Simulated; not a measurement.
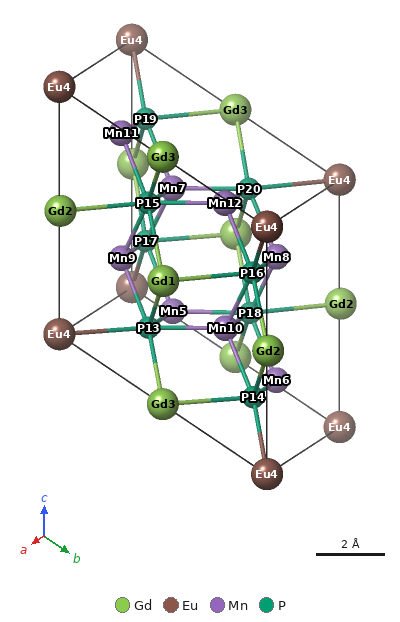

Figure 1. The structure as given in the input (ball-and-stick view of the cell of the calculation, seen slightly off an axis; atoms are numbered from 1 in the order of the input). An atom can appear more than once, as a periodic image. Near neighbours in the periodic cell (some may lie outside the picture): Gd has 6 P at 2.78 to 2.90 Å; Eu has 6 P at 2.81 to 2.91 Å; Mn has 4 P at 2.12 to 2.32 Å; P has 1 Eu at 2.81 to 2.91 Å, 2 Gd at 2.81 to 2.89 Å and 4 Mn at 2.16 to 2.32 Å; P has 3 Gd at 2.78 to 2.90 Å and 4 Mn at 2.12 to 2.29 Å.

## EuGd₃Mn₈P₈: single-point calculation (part 1 of 2)

System: EuGd₃Mn₈P₈ (20 atoms in the cell).
Method: DFT PBEsol, scalar-relativistic, plane waves, PAW, spin-polarised.

The structure derives from an entry of the Crystallography Open Database. It belongs to a series of runs on one base structure; here: search for the state of the open shells. Figures and captions count atoms from 1; the log counts them from 0 in places.

Input
```yaml
crystal:
  lattice:
    - [0.0, 0.0, -6.5507613192]
    - [-3.7574507582, 6.5080956306, 0.0]
    - [7.5149015255, -5.3e-09, 0.0]
  atoms:
    - { symbol: Gd, position: [0.0006406902, 0.5018547968, 0.5011442167], spin: 7.0 }
    - { symbol: Gd, position: [-0.0080283345, 0.0037657775, 0.5015280178], spin: 7.0 }
    - { symbol: Gd, position: [0.0024545166, 0.500336489, 0.0026992028], spin: 7.0 }
    - { symbol: Eu, position: [0.0019131563, 0.0020596251, 0.0035642651], spin: 6.0 }
    - { symbol: Mn, position: [0.3820247242, 0.33148906, 0.1649575313], spin: 1.87 }
    - { symbol: Mn, position: [0.3859125202, 0.831105707, 0.169500494], spin: 1.87 }
    - { symbol: Mn, position: [0.3871102272, 0.3311303319, 0.6627954949], spin: 1.87 }
    - { symbol: Mn, position: [0.3829955643, 0.8310592157, 0.6678307933], spin: 1.87 }
    - { symbol: Mn, position: [0.6186959735, 0.1684723007, 0.3316614905], spin: 1.87 }
    - { symbol: Mn, position: [0.6083208636, 0.6642257535, 0.3276458133], spin: 1.87 }
    - { symbol: Mn, position: [0.6155058681, 0.1653626002, 0.8351116241], spin: 1.87 }
    - { symbol: Mn, position: [0.615596414, 0.6642033739, 0.8346966986], spin: 1.87 }
    - { symbol: P, position: [0.7154427394, 0.3315309225, 0.162060731] }
    - { symbol: P, position: [0.7194549069, 0.8372041522, 0.1673854532] }
    - { symbol: P, position: [0.7175405427, 0.3286904848, 0.6655504921] }
    - { symbol: P, position: [0.7123188512, 0.8294584315, 0.6651492245] }
    - { symbol: P, position: [0.2780542182, 0.165543352, 0.3346124078] }
    - { symbol: P, position: [0.2852055332, 0.6700017154, 0.3308649665] }
    - { symbol: P, position: [0.2859808061, 0.1673242885, 0.8316289491] }
    - { symbol: P, position: [0.2829141337, 0.6628210596, 0.8282527283] }
basis:
  ecutwfc: 420
kpoints:
  mp_grid: { grid: [1, 1, 1], shift: [0.0, 0.0, 0.0] }
hamiltonian:
  xc: pbesol
scf:
  occupations: { method: gaussian, width: 0.05 }
output:
  forces: true
  stress: true
  eigenvalues: true
  populations: true
  hubbard: { sites: [{ species: Eu, l: f }, { species: Gd, l: f }] }
magnetization:
  spin_polarized: true
```

Machine: 8 threads of Arm Neoverse V1, 24 GiB of memory available, shared host.

Launch command:
```bash
dft run input.yaml --threads 8 --pin off --max-ram 14336MiB --backend cpu --events-out ev --progress --plain --runs-dir out
```

Output
```
Warning: where an SCF of this run starts from atoms to list the orders of its open shells, Eu (site 3, from 0) starts with 6.32 μB on its 4f shell, in the place of the 6.00 μB that the deck gives it: an open f shell starts with all that it can hold by Hund's first rule. To start from spheres of the given moment, type scf.initial_density.shell_occupations: []
Gd: projections on atomic orbitals take those of the free atom [Kr 4d10] 4f7 5s2 5p6 5d1 6s2, of charge +0.00 (hamiltonian.pseudopotentials.projection_atoms); the dataset's partial waves leave at most 2.5e-4 of an orbital's norm unspanned inside its sphere
Eu: projections on atomic orbitals take those of the free atom [Kr 4d10] 4f7 5s2 5p6 5d0 6s2, of charge +0.00 (hamiltonian.pseudopotentials.projection_atoms); the dataset's partial waves leave at most 1.0e-3 of an orbital's norm unspanned inside its sphere
Engine: dft, aarch64-unknown-linux-gnu
Pseudopotentials: kind: paw
Pseudopotential: Gd, paw, valence charge 18, recommended cutoff 420 eV (normal), Gd.paw
Pseudopotential: Eu, paw, valence charge 17, recommended cutoff 420 eV (normal), Eu.paw
Pseudopotential: Mn, paw, valence charge 15, recommended cutoff 420 eV (normal), Mn.paw
Pseudopotential: P, paw, valence charge 5, recommended cutoff 420 eV (normal), P.paw
Functional definition: PBEsol
  exchange = pbesol_x
  correlation = pbesol_c
Crystal: 20 atoms, lattice volume = 320.383 Å³
Basis set: ecut = 420 eV, 6297 PW (Γ), exchange–correlation on 90×108×108 points (8 copies of the dense FFT grid, shifted against one another)
Bands: 164, of which v1, the nominal top of the filled ones, is band 116 counted from 1 (115 counted from 0)
Symmetry: 1 space group operations
Space group: P1 (ITA 1), of the structure as read, at distance tolerance 6.8e-5 Å
Magnetic group: BNS 1.1 (UNI 1), of the structure as read, at distance tolerance 6.8e-5 Å
k-points: 1
Non-local potential: Gd, projectors of the file, l = 0: 3, l = 1: 2, l = 2: 2, l = 3: 3
Non-local potential: Eu, projectors of the file, l = 0: 3, l = 1: 2, l = 2: 2, l = 3: 3
Non-local potential: Mn, projectors of the file, l = 0: 3, l = 1: 2, l = 2: 3, l = 3: 1
Non-local potential: P, projectors of the file, l = 0: 2, l = 1: 2, l = 2: 2
PAW form: soft (Blöchl's): semilocal exchange-correlation on the pseudo side does not see the compensation charge
PAW frozen core: Gd, regenerated for the run's functional, and the local potential with it (the file was generated under x = pbe(κ = 0.804, μ = 0.2195149727645171), c = pbe(β = 0.06672455060314922))
PAW frozen core: Eu, regenerated for the run's functional, and the local potential with it (the file was generated under x = pbe(κ = 0.804, μ = 0.2195149727645171), c = pbe(β = 0.06672455060314922))
PAW frozen core: Mn, regenerated for the run's functional, and the local potential with it (the file was generated under x = pbe(κ = 0.804, μ = 0.2195149727645171), c = pbe(β = 0.06672455060314922))
PAW frozen core: P, regenerated for the run's functional, and the local potential with it (the file was generated under x = pbe(κ = 0.804, μ = 0.2195149727645171), c = pbe(β = 0.06672455060314922))
PAW one-centre angular grid: Gd, 590 points (default); XC on 64 Gauss nodes
PAW one-centre angular grid: Eu, 590 points (default); XC on 64 Gauss nodes
PAW one-centre angular grid: Mn, 590 points (default); XC on 64 Gauss nodes
PAW one-centre angular grid: P, 110 points (default); XC on 64 Gauss nodes
Initial density: superposition of atomic densities (chi_scale 0.1, normalization cell, long waves kept (reshape's long-wave potential 0.08 eV rms))
Starting moments: Σ|m| = 41.96 μB on 12 of 20 sites
Initial wavefunctions: pseudopotential atomic-orbital guess
Functional: x = pbesol(κ = 0.804, μ = 0.12345679012345678), c = pbesol(β = 0.046)
SCF iter   1: F=—  HF=-73241.967222 eV  |F-HF|=—  |Δ(HF+E_count)|=         —  Δρ=5.80e-2 (↑5.62e-2 ↓5.80e-2)  dr2=6.49e1  dr2_m=1.58e0  M=41.129 μB ∫|m|=41.911 μB  β_m=0.30  ethr=3.10e-3  ⟨swp⟩=8.0  Hψ=1384  notcnv=0  defer=1
Mixer restart at iter 1: flushing history
preconditioner: auto → Kerker (q_TF=auto, 2.584 Å⁻¹)  [metal: Δε(μ)=0.009 eV  Ē_g=8.964 eV  σ=0.050 eV  W_gap=0.10  n_scr=94 (ndim 8)  ℏωp=26.2 eV  f_vac=0.000  D(μ)=35.59/eV (n_scr^D=476)]
spin=Collinear: Kerker preconditioning applied to the charge; magnetization (m = ρ↑ − ρ↓) channel mixes plain (no charge-response kernel on spin).
SCF iter   2: F=—  HF=-73227.846394 eV  |F-HF|=—  |Δ(HF+E_count)|=    1.41e1  Δρ=3.31e-2 (↑2.64e-2 ↓3.31e-2)  dr2=1.21e1  dr2_m=1.83e0  M=42.998 μB ∫|m|=44.067 μB  β_m=0.34  ethr=3.10e-3  ⟨swp⟩=3.5  Hψ=694  notcnv=0  defer=43
preconditioner: auto → Resta (q_TF=auto, 2.584 Å⁻¹)  ε∞=9.8  [insulator: Δε(μ)=0.147 eV  Ē_g=8.810 eV  σ=0.050 eV  W_gap=0.96  n_scr=94 (ndim 8)  ℏωp=26.2 eV  f_vac=0.000  D(μ)=4.07/eV (n_scr^D=20)  ε∞_Penn≈9.8]
spin=Collinear: Resta preconditioning applied to the charge; magnetization (m = ρ↑ − ρ↓) channel mixes plain (no charge-response kernel on spin).
SCF iter   3: F=—  HF=-73229.279037 eV  |F-HF|=—  |Δ(HF+E_count)|=    1.43e0  Δρ=2.21e-2 (↑2.21e-2 ↓1.64e-2)  dr2=3.24e0  dr2_m=6.54e-1  M=43.000 μB ∫|m|=44.261 μB  β_m=0.57  ethr=3.10e-3  ⟨swp⟩=2.0  Hψ=429  notcnv=0  defer=43
SCF iter   4: F=—  HF=-73234.163525 eV  |F-HF|=—  |Δ(HF+E_count)|=    4.88e0  Δρ=1.13e-2 (↑1.13e-2 ↓1.13e-2)  dr2=1.80e0  dr2_m=1.08e-1  M=43.000 μB ∫|m|=44.334 μB  β_m=0.70  ethr=1.40e-3  ⟨swp⟩=3.0  Hψ=563  notcnv=0  defer=43
SCF iter   5: F=—  HF=-73235.729505 eV  |F-HF|=—  |Δ(HF+E_count)|=    1.57e0  Δρ=6.81e-3 (↑5.69e-3 ↓6.81e-3)  dr2=3.54e-1  dr2_m=3.81e-2  M=43.000 μB ∫|m|=44.231 μB  β_m=0.74  ethr=7.81e-4  ⟨swp⟩=3.0  Hψ=608  notcnv=0  defer=43
SCF iter   6: F=—  HF=-73235.802681 eV  |F-HF|=—  |Δ(HF+E_count)|=   7.32e-2  Δρ=5.99e-3 (↑5.99e-3 ↓2.31e-3)  dr2=1.07e-1  dr2_m=3.11e-2  M=43.000 μB ∫|m|=44.242 μB  β_m=0.68  ethr=1.53e-4  ⟨swp⟩=3.5  Hψ=687  notcnv=0  defer=43
SCF iter   7: F=—  HF=-73235.778029 eV  |F-HF|=—  |Δ(HF+E_count)|=         —  Δρ=3.43e-3 (↑3.43e-3 ↓1.78e-3)  dr2=7.49e-2  dr2_m=7.26e-3  M=43.000 μB ∫|m|=44.233 μB  β_m=0.68  ethr=4.61e-5  ⟨swp⟩=2.5  Hψ=668  notcnv=0  defer=43
Mixer restart at iter 7: flushing history
SCF iter   8: F=—  HF=-73235.776671 eV  |F-HF|=—  |Δ(HF+E_count)|=   1.36e-3  Δρ=3.15e-3 (↑3.15e-3 ↓2.21e-3)  dr2=6.16e-2  dr2_m=4.46e-3  M=43.000 μB ∫|m|=44.252 μB  β_m=0.54  ethr=3.24e-5  ⟨swp⟩=2.5  Hψ=649  notcnv=0  defer=43
SCF iter   9: F=—  HF=-73235.767904 eV  |F-HF|=—  |Δ(HF+E_count)|=   8.77e-3  Δρ=1.07e-3 (↑8.17e-4 ↓1.07e-3)  dr2=4.91e-3  dr2_m=1.35e-3  M=43.000 μB ∫|m|=44.241 μB  β_m=0.77  ethr=2.67e-5  ⟨swp⟩=2.0  Hψ=566  notcnv=0  defer=43
SCF iter  10: F=—  HF=-73235.769624 eV  |F-HF|=—  |Δ(HF+E_count)|=   1.72e-3  Δρ=1.02e-3 (↑1.02e-3 ↓5.92e-4)  dr2=5.63e-3  dr2_m=5.87e-4  M=43.000 μB ∫|m|=44.235 μB  β_m=0.60  ethr=2.13e-6  ⟨swp⟩=2.0  Hψ=577  notcnv=0  defer=43
SCF iter  11: F=—  HF=-73235.768870 eV  |F-HF|=—  |Δ(HF+E_count)|=   7.54e-4  Δρ=3.04e-4 (↑2.33e-4 ↓3.04e-4)  dr2=3.79e-4  dr2_m=1.51e-4  M=43.000 μB ∫|m|=44.233 μB  β_m=0.80  ethr=2.13e-6  ⟨swp⟩=2.0  Hψ=592  notcnv=0  defer=43
SCF iter  12: F=—  HF=-73235.768928 eV  |F-HF|=—  |Δ(HF+E_count)|=   5.87e-5  Δρ=2.14e-4 (↑2.14e-4 ↓2.02e-4)  dr2=3.14e-4  dr2_m=3.40e-5  M=43.000 μB ∫|m|=44.231 μB  β_m=0.74  ethr=1.64e-7  ⟨swp⟩=2.0  Hψ=555  notcnv=0  defer=43
SCF iter  13: F=—  HF=-73235.768897 eV  |F-HF|=—  |Δ(HF+E_count)|=   3.12e-5  Δρ=1.05e-4 (↑1.05e-4 ↓9.02e-5)  dr2=7.67e-5  dr2_m=1.39e-5  M=43.000 μB ∫|m|=44.231 μB  β_m=0.87  ethr=1.36e-7  ⟨swp⟩=2.0  Hψ=531  notcnv=0  defer=43
SCF iter  14: F=—  HF=-73235.768906 eV  |F-HF|=—  |Δ(HF+E_count)|=   8.32e-6  Δρ=6.45e-5 (↑4.76e-5 ↓6.45e-5)  dr2=1.52e-5  dr2_m=5.43e-6  M=43.000 μB ∫|m|=44.232 μB  β_m=0.93  ethr=3.32e-8  ⟨swp⟩=2.0  Hψ=490  notcnv=0  defer=43
SCF iter  15: F=—  HF=-73235.768909 eV  |F-HF|=—  |Δ(HF+E_count)|=   3.17e-6  Δρ=8.06e-5 (↑8.06e-5 ↓2.86e-5)  dr2=2.54e-5  dr2_m=3.99e-6  M=43.000 μB ∫|m|=44.232 μB  β_m=0.76  ethr=6.60e-9  ⟨swp⟩=2.0  Hψ=558  notcnv=0  defer=43
SCF iter  16: F=—  HF=-73235.768906 eV  |F-HF|=—  |Δ(HF+E_count)|=   2.61e-6  Δρ=2.16e-5 (↑2.16e-5 ↓1.68e-5)  dr2=3.84e-6  dr2_m=2.54e-7  M=43.000 μB ∫|m|=44.232 μB  β_m=0.86  ethr=6.60e-9  ⟨swp⟩=2.0  Hψ=555  notcnv=0  defer=43
SCF iter  17: F=—  HF=-73262.400759 eV  |F-HF|=—  |Δ(HF+E_count)|=         —  Δρ=3.34e-1 (↑3.34e-1 ↓3.23e-1)  dr2=2.87e-1  dr2_m=3.17e2  M=29.000 μB ∫|m|=43.281 μB  β_m=1.00  ethr=1.66e-9  ⟨swp⟩=2.0  Hψ=539  notcnv=0  defer=43
Mixer restart at iter 17: flushing history
SCF iter  18: F=—  HF=-73236.680033 eV  |F-HF|=—  |Δ(HF+E_count)|=    2.57e1  Δρ=2.71e-2 (↑4.21e-3 ↓2.71e-2)  dr2=1.58e0  dr2_m=6.72e-1  M=29.000 μB ∫|m|=43.948 μB  β_m=0.86  ethr=2.16e-5  ⟨swp⟩=4.5  Hψ=966  notcnv=0  defer=43
SCF iter  19: F=—  HF=-73235.498128 eV  |F-HF|=—  |Δ(HF+E_count)|=    1.18e0  Δρ=1.43e-2 (↑4.23e-3 ↓1.43e-2)  dr2=1.02e0  dr2_m=1.36e-1  M=29.000 μB ∫|m|=43.378 μB  β_m=0.73  ethr=2.16e-5  ⟨swp⟩=5.0  Hψ=862  notcnv=0  defer=50
SCF iter  20: F=—  HF=-73236.318510 eV  |F-HF|=—  |Δ(HF+E_count)|=   8.20e-1  Δρ=1.31e-2 (↑1.52e-3 ↓1.31e-2)  dr2=5.28e-1  dr2_m=1.14e-1  M=29.000 μB ∫|m|=43.452 μB  β_m=0.57  ethr=2.16e-5  ⟨swp⟩=4.0  Hψ=780  notcnv=0  defer=52
SCF iter  21: F=—  HF=-73235.937292 eV  |F-HF|=—  |Δ(HF+E_count)|=   3.81e-1  Δρ=2.24e-3 (↑1.46e-3 ↓2.24e-3)  dr2=1.44e-2  dr2_m=6.20e-3  M=29.000 μB ∫|m|=43.593 μB  β_m=0.79  ethr=2.16e-5  ⟨swp⟩=3.5  Hψ=589  notcnv=0  defer=52
SCF iter  22: F=—  HF=-73235.929112 eV  |F-HF|=—  |Δ(HF+E_count)|=   8.18e-3  Δρ=1.55e-3 (↑1.07e-3 ↓1.55e-3)  dr2=1.51e-2  dr2_m=1.25e-3  M=29.000 μB ∫|m|=43.627 μB  β_m=0.70  ethr=6.22e-6  ⟨swp⟩=2.0  Hψ=613  notcnv=0  defer=52
SCF iter  23: F=—  HF=-73235.926020 eV  |F-HF|=—  |Δ(HF+E_count)|=   3.09e-3  Δρ=7.88e-4 (↑7.88e-4 ↓7.24e-4)  dr2=2.50e-3  dr2_m=9.23e-4  M=29.000 μB ∫|m|=43.632 μB  β_m=0.69  ethr=6.22e-6  ⟨swp⟩=2.0  Hψ=585  notcnv=0  defer=52
SCF iter  24: F=—  HF=-73235.925609 eV  |F-HF|=—  |Δ(HF+E_count)|=   4.12e-4  Δρ=4.78e-4 (↑2.51e-4 ↓4.78e-4)  dr2=6.14e-4  dr2_m=2.93e-4  M=29.000 μB ∫|m|=43.645 μB  β_m=0.85  ethr=1.08e-6  ⟨swp⟩=2.5  Hψ=530  notcnv=0  defer=52
SCF iter  25: F=—  HF=-73235.926431 eV  |F-HF|=—  |Δ(HF+E_count)|=   8.22e-4  Δρ=7.74e-4 (↑7.74e-4 ↓6.48e-4)  dr2=4.59e-3  dr2_m=2.34e-4  M=29.000 μB ∫|m|=43.652 μB  β_m=0.62  ethr=2.66e-7  ⟨swp⟩=2.5  Hψ=620  notcnv=0  defer=52  recentre
SCF iter  26: F=—  HF=-73235.925539 eV  |F-HF|=—  |Δ(HF+E_count)|=   8.92e-4  Δρ=1.79e-4 (↑1.39e-4 ↓1.79e-4)  dr2=1.18e-4  dr2_m=4.00e-5  M=29.000 μB ∫|m|=43.646 μB  β_m=0.79  ethr=2.66e-7  ⟨swp⟩=2.5  Hψ=601  notcnv=0  defer=52
SCF iter  27: F=—  HF=-73235.925509 eV  |F-HF|=—  |Δ(HF+E_count)|=   2.91e-5  Δρ=7.77e-5 (↑7.77e-5 ↓7.74e-5)  dr2=1.39e-5  dr2_m=1.38e-5  M=29.000 μB ∫|m|=43.643 μB  β_m=0.76  ethr=5.10e-8  ⟨swp⟩=2.0  Hψ=526  notcnv=0  defer=52
SCF iter  28: F=—  HF=-73235.925502 eV  |F-HF|=—  |Δ(HF+E_count)|=   7.74e-6  Δρ=5.75e-5 (↑5.47e-5 ↓5.75e-5)  dr2=2.06e-5  dr2_m=4.71e-6  M=29.000 μB ∫|m|=43.642 μB  β_m=0.85  ethr=6.00e-9  ⟨swp⟩=2.0  Hψ=554  notcnv=0  defer=52
SCF iter  29: F=—  HF=-73235.925500 eV  |F-HF|=—  |Δ(HF+E_count)|=   1.39e-6  Δρ=2.44e-5 (↑2.44e-5 ↓1.53e-5)  dr2=3.40e-6  dr2_m=4.72e-7  M=29.000 μB ∫|m|=43.642 μB  β_m=0.93  ethr=6.00e-9  ⟨swp⟩=2.0  Hψ=520  notcnv=0  defer=52
SCF iter  30: F=—  HF=-73256.428011 eV  |F-HF|=—  |Δ(HF+E_count)|=         —  Δρ=2.09e-1 (↑2.09e-1 ↓2.00e-1)  dr2=2.16e-1  dr2_m=1.23e2  M=-0.964 μB ∫|m|=42.894 μB  β_m=1.00  ethr=1.47e-9  ⟨swp⟩=2.0  Hψ=546  notcnv=0  defer=52
Mixer restart at iter 30: flushing history
SCF iter  31: F=—  HF=-73236.535715 eV  |F-HF|=—  |Δ(HF+E_count)|=    1.99e1  Δρ=3.00e-2 (↑6.43e-3 ↓3.00e-2)  dr2=1.50e0  dr2_m=9.48e-1  M=-1.038 μB ∫|m|=43.986 μB  β_m=0.93  ethr=2.16e-5  ⟨swp⟩=5.5  Hψ=1019  notcnv=0  defer=52
SCF iter  32: F=—  HF=-73236.823164 eV  |F-HF|=—  |Δ(HF+E_count)|=   2.87e-1  Δρ=2.17e-2 (↑1.80e-2 ↓2.17e-2)  dr2=4.09e0  dr2_m=1.85e-2  M=-1.000 μB ∫|m|=43.993 μB  β_m=0.72  ethr=2.16e-5  ⟨swp⟩=5.0  Hψ=1013  notcnv=0  defer=49
SCF iter  33: F=—  HF=-73236.236020 eV  |F-HF|=—  |Δ(HF+E_count)|=   5.87e-1  Δρ=9.72e-3 (↑1.60e-3 ↓9.72e-3)  dr2=1.84e-1  dr2_m=8.83e-2  M=-1.087 μB ∫|m|=44.290 μB  β_m=0.78  ethr=2.16e-5  ⟨swp⟩=4.5  Hψ=881  notcnv=0  defer=49
SCF iter  34: F=—  HF=-73236.192962 eV  |F-HF|=—  |Δ(HF+E_count)|=   4.31e-2  Δρ=1.76e-3 (↑1.20e-3 ↓1.76e-3)  dr2=1.45e-2  dr2_m=2.91e-3  M=-1.095 μB ∫|m|=44.388 μB  β_m=0.64  ethr=2.16e-5  ⟨swp⟩=3.0  Hψ=656  notcnv=0  defer=47
SCF iter  35: F=—  HF=-73236.190586 eV  |F-HF|=—  |Δ(HF+E_count)|=   2.38e-3  Δρ=6.43e-4 (↑3.95e-4 ↓6.43e-4)  dr2=7.47e-4  dr2_m=6.03e-4  M=-1.095 μB ∫|m|=44.405 μB  β_m=0.79  ethr=6.29e-6  ⟨swp⟩=2.0  Hψ=578  notcnv=0  defer=47
SCF iter  36: F=—  HF=-73236.190667 eV  |F-HF|=—  |Δ(HF+E_count)|=   8.08e-5  Δρ=3.40e-4 (↑3.40e-4 ↓2.91e-4)  dr2=9.33e-4  dr2_m=7.81e-5  M=-1.091 μB ∫|m|=44.409 μB  β_m=0.65  ethr=3.23e-7  ⟨swp⟩=2.0  Hψ=594  notcnv=0  defer=47
SCF iter  37: F=—  HF=-73236.190480 eV  |F-HF|=—  |Δ(HF+E_count)|=   1.87e-4  Δρ=1.65e-4 (↑1.10e-4 ↓1.65e-4)  dr2=1.27e-4  dr2_m=2.56e-5  M=-1.092 μB ∫|m|=44.411 μB  β_m=0.78  ethr=3.23e-7  ⟨swp⟩=2.0  Hψ=517  notcnv=0  defer=47
SCF iter  38: F=—  HF=-73236.190502 eV  |F-HF|=—  |Δ(HF+E_count)|=   2.23e-5  Δρ=7.76e-5 (↑3.78e-5 ↓7.76e-5)  dr2=3.81e-5  dr2_m=2.77e-6  M=-1.090 μB ∫|m|=44.409 μB  β_m=0.75  ethr=5.49e-8  ⟨swp⟩=2.0  Hψ=410  notcnv=0  defer=47
SCF iter  39: F=—  HF=-73236.190502 eV  |F-HF|=—  |Δ(HF+E_count)|=   1.64e-7  Δρ=5.05e-5 (↑2.41e-5 ↓5.05e-5)  dr2=1.45e-5  dr2_m=1.03e-6  M=-1.089 μB ∫|m|=44.409 μB  β_m=0.61  ethr=1.65e-8  ⟨swp⟩=2.0  Hψ=544  notcnv=0  defer=47
SCF iter  40: F=—  HF=-73236.190500 eV  |F-HF|=—  |Δ(HF+E_count)|=   1.85e-6  Δρ=1.39e-5 (↑1.39e-5 ↓1.34e-5)  dr2=1.17e-6  dr2_m=2.19e-7  M=-1.089 μB ∫|m|=44.409 μB  β_m=0.80  ethr=6.28e-9  ⟨swp⟩=2.0  Hψ=521  notcnv=0  defer=47
SCF iter  41: F=—  HF=-73236.190501 eV  |F-HF|=—  |Δ(HF+E_count)|=   6.08e-7  Δρ=9.22e-6 (↑6.04e-6 ↓9.22e-6)  dr2=3.63e-7  dr2_m=8.77e-8  M=-1.089 μB ∫|m|=44.409 μB  β_m=0.72  ethr=5.08e-10  ⟨swp⟩=2.0  Hψ=535  notcnv=0  defer=47
SCF iter  42: F=—  HF=-73236.190501 eV  |F-HF|=—  |Δ(HF+E_count)|=   2.00e-8  Δρ=4.01e-6 (↑4.01e-6 ↓4.00e-6)  dr2=9.00e-8  dr2_m=2.46e-8  M=-1.089 μB ∫|m|=44.409 μB  β_m=0.63  ethr=1.57e-10  ⟨swp⟩=2.0  Hψ=526  notcnv=0  defer=47
SCF iter  43: F=—  HF=-73236.190501 eV  |F-HF|=—  |Δ(HF+E_count)|=   4.31e-8  Δρ=1.85e-6 (↑1.68e-6 ↓1.85e-6)  dr2=1.93e-8  dr2_m=5.94e-9  M=-1.089 μB ∫|m|=44.409 μB  β_m=0.77  ethr=3.90e-11  ⟨swp⟩=2.0  Hψ=520  notcnv=0  defer=47
SCF iter  44: F=—  HF=-73236.190501 eV  |F-HF|=—  |Δ(HF+E_count)|=   3.43e-9  Δρ=1.48e-6 (↑1.46e-6 ↓1.48e-6)  dr2=1.53e-8  dr2_m=2.56e-9  M=-1.089 μB ∫|m|=44.409 μB  β_m=0.75  ethr=8.37e-12  ⟨swp⟩=2.0  Hψ=555  notcnv=0  defer=47
```

Cost: the PBEsol single point behind this (20 atoms in its input) took 13 s on 8 threads of Arm Neoverse V1. The machine was shared with other jobs. The program was a development build.
